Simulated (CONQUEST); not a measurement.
Rh: single-point calculation

- system: Rh (P6₃/mmc, 4 atoms in the cell)
- method: Kohn-Sham DFT of a periodic cell, PBEsol, PseudoDojo NC PBEsol, no spin polarisation (CONQUEST 1.3)

The structure derives from a Materials Project entry.

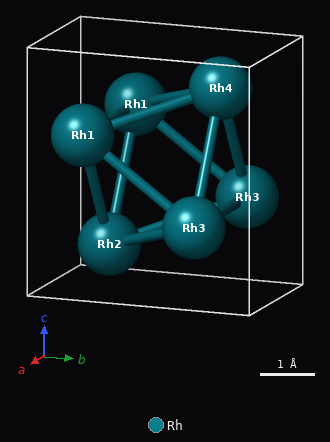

Fig. 1: The structure as given in the input (ball-and-stick view of the cell of the calculation, seen slightly off an axis; atoms are numbered from 1 in the order of the input). Near neighbours in the crystal (not all of them lie inside the picture): Rh has 12 Rh at 2.72 to 2.73 Å.

**The input**
```
IO.Title Rh
IO.Coordinates coords.dat
IO.FractionalAtomicCoords T
IO.Iprint 2
IO.Iprint_init 1
General.NumberOfSpecies 1
General.PseudopotentialType hamann
AtomMove.TypeOfRun static
AtomMove.FullStress T
Grid.GridCutoff 120
DM.SolutionMethod diagon
Diag.MPMesh T
Diag.GammaCentred T
Diag.MPMeshX 10
Diag.MPMeshY 6
Diag.MPMeshZ 6
Diag.kT 0.00183747
minE.SCTolerance 1e-6
SC.MaxIters 100
IO.AtomChargeOutput T
IO.DumpChargeDensity T
IO.DumpESPot T
%block ChemicalSpeciesLabel
1 102.910 Rh
%endblock
```

Run on 1 thread of Intel Xeon (Sapphire Rapids), 32 GiB of memory available, shared host.

Command:
```bash
OMP_NUM_THREADS=1 Conquest
```

**Log**
```
Simulation cell dimensions:     5.1608 a0 x     8.3686 a0 x     8.9388 a0

      Atomic coordinates (a0)
         Atom         X         Y         Z  Species
            1    0.0000    2.0922    5.9592        1
            2    2.5804    2.0922    1.4898        1
            3    0.0000    6.2765    2.9796        1
            4    2.5804    6.2765    7.4490        1

         Monkhorst-Pack mesh:  10 x   6 x   6 gamma-centred
        This calculation includes non-local pseudopotentials,
         with a maximum core radius of      7.65940585

    Job title: Rh
    Job to be run: static calculation

    Ground state search:
      Support functions represented with PAO basis
      1:1 PAO to SF mapping
      Non-spin-polarised electrons
      Solving for the K matrix using diagonalisation
      Using Fermi-Dirac smearing

    Integration grid size:     32 x   48 x   48

    Integration grid spacing:  0.161 a0 x 0.174 a0 x 0.186 a0

    Number of species:  1
    --------------------------------------------------------
    |   #  mass (au)  Charge (e)  SF Rad (a0)  NSF  Label  |
    --------------------------------------------------------
    |   1    102.910      17.000        8.008   19  Rh     |
    --------------------------------------------------------
          SCF tolerance:                 0.00000100
          SCF iterations:               100

    LibXC version:  6. 2. 2
    Using the GGA functional Perdew, Burke & Ernzerhof SOL
    Using the GGA functional Perdew, Burke & Ernzerhof SOL

           radial cut-off to be used is taken to be max PAO cut-off radius for this species:    7.659406

           greatest ang. mom. for making density from PAOs:  2
    Minimum blocs/proc is     1152. Maximum blocs/proc is     1152
    set_atom_dens: In set_atomic_density, electrons :      68.000000000000
 matrix_size & matrix_size_padH =           76          76

    Screened ion int: energy:    -376.798519118638 Ha

    new_SC_potl: Starting.  Tolerance:  0.10000E-05

    PulayMixSC: Starting Pulay mixing, A_up =  0.500 A_dn =  0.500
    PulayMixSC: Spin non-polarised calculation.
          Harris-Foulkes Energy            :      -468.895131728131673 Ha
          GroundState Energy (E-(1/2)TS)   :      -468.896160642937616 Ha
          Free Energy (E-TS)               :      -468.897189557743616 Ha
          DFT Total Energy                 :      -468.713643904870651 Ha
          Total number of electrons        :        67.999999999999744
    PulayMixSC: Pulay iteration     1 residual:              0.32924E-02
          Harris-Foulkes Energy            :      -468.813648718502009 Ha
          GroundState Energy (E-(1/2)TS)   :      -468.814778264055462 Ha
          Free Energy (E-TS)               :      -468.815907809608859 Ha
          DFT Total Energy                 :      -468.811197185017534 Ha
          Total number of electrons        :        68.000026948605395
    PulayMixSC: Pulay iteration     2 residual:              0.52687E-03
          Harris-Foulkes Energy            :      -468.812483003948614 Ha
          GroundState Energy (E-(1/2)TS)   :      -468.813593005481039 Ha
          Free Energy (E-TS)               :      -468.814703007013406 Ha
          DFT Total Energy                 :      -468.812369010502380 Ha
          Total number of electrons        :        68.000040635428036
    PulayMixSC: Pulay iteration     3 residual:              0.20653E-03
          Harris-Foulkes Energy            :      -468.812376000410723 Ha
          GroundState Energy (E-(1/2)TS)   :      -468.813486828427244 Ha
          Free Energy (E-TS)               :      -468.814597656443766 Ha
          DFT Total Energy                 :      -468.812375888652696 Ha
          Total number of electrons        :        68.000055477922459
    PulayMixSC: Pulay iteration     4 residual:              0.46583E-05
          Harris-Foulkes Energy            :      -468.812376486406663 Ha
          GroundState Energy (E-(1/2)TS)   :      -468.813487128668783 Ha
          Free Energy (E-TS)               :      -468.814597770930959 Ha
          DFT Total Energy                 :      -468.812376471167624 Ha
          Total number of electrons        :        68.000056746962358
    PulayMixSC: Pulay iteration     5 residual:              0.14027E-05
          Harris-Foulkes Energy            :      -468.812375688491557 Ha
          GroundState Energy (E-(1/2)TS)   :      -468.813486376498645 Ha
          Free Energy (E-TS)               :      -468.814597064505790 Ha
          DFT Total Energy                 :      -468.812375688453812 Ha
          Total number of electrons        :        68.000057770837756
    PulayMixSC: Pulay iteration     6 residual:              0.72883E-07
    PulayMixSC: Reached SCF tolerance of  0.72883E-07 after      6 iterations
      | Number of electrons      =        68.000058
      |* band energy as 2Tr[K.H] =       -83.276023036919526 Ha
      |  screened ion-ion energy =      -376.798519118637614 Ha
      |  Ha correction           =         3.858403626949279 Ha
      |  XC correction           =       -12.596239467702615 Ha
      | GS Energy as E-(1/2)TS   =      -468.813486376498645 Ha
      | Free Energy as E-TS      =      -468.814597064505790 Ha
      |* Harris-Foulkes energy   =      -468.812375688491557 Ha
      |* DFT total energy        =      -468.812375688453812 Ha
      |  estimated accuracy      =        -0.000000000037744 Ha

    force: Forces on atoms (Ha/a0)
    force:  Atom   X              Y              Z
    force:     1   0.0000000000  -0.0000000000   0.0002582884
    force:     2   0.0000000000  -0.0000000000   0.0002582886
    force:     3   0.0000000000   0.0000000000  -0.0002582885
    force:     4  -0.0000000000   0.0000000000  -0.0002582885

    force: Maximum force :        0.00025829(Ha/a0) on atom         2 in z direction
    force: Force Residual:        0.00025829 Ha/a0
    force: Total stress:         10.37024399     0.00000000     0.00000000 GPa
                             0.00000000    10.45601963    -0.00000000
                             0.00000000    -0.00000000     9.80759587
    force: Average pressure:    -10.21128650 GPa

    force: Finished force
    get_E_and_F: Change in energy during last step of electronic optimisation:  0.79792E-06

    BIBLIOGRAPHY: Please consider citing the following references in the conquest.bib file

    CONQUEST:         Bowler2002pt, Miyazaki2004, Nakata2020
    Basis:            Bowler2019
    DM:               Bowler:2006xr
    Pseudopotentials: Hamann2013, Bowler2019
    XC references from LibXC:
```

**File coords.dat**
```
    5.1608024415     0.0000000000     0.0000000000
    0.0000000000     8.3686313559     0.0000000000
    0.0000000000     0.0000000000     8.9387720381
4
  0.0000000000   0.2500000000   0.6666666670 1 T T T
  0.5000000000   0.2500000000   0.1666666670 1 T T T
  0.0000000000   0.7500000000   0.3333333330 1 T T T
  0.5000000000   0.7500000000   0.8333333330 1 T T T
```

**Summary**

| quantity | value |
| --- | --- |
| outcome | converged |
| space group (tolerance 0.01 Å) | P6₃/mmc (194) |
| electrons treated | 68 |
| free energy | −12757.0951 eV |
| Fermi energy | −5.991 eV |
| gap on the k-point mesh | none (metallic) |
| pressure | −10.21 GPa |
| largest force (length of the vector) | 0.013 eV/Å |
| wall time | 2.5 min |
| peak memory | 1.2 GiB |

The cell is under a tension of 10.2 GPa at this level, so it is not at its equilibrium volume.
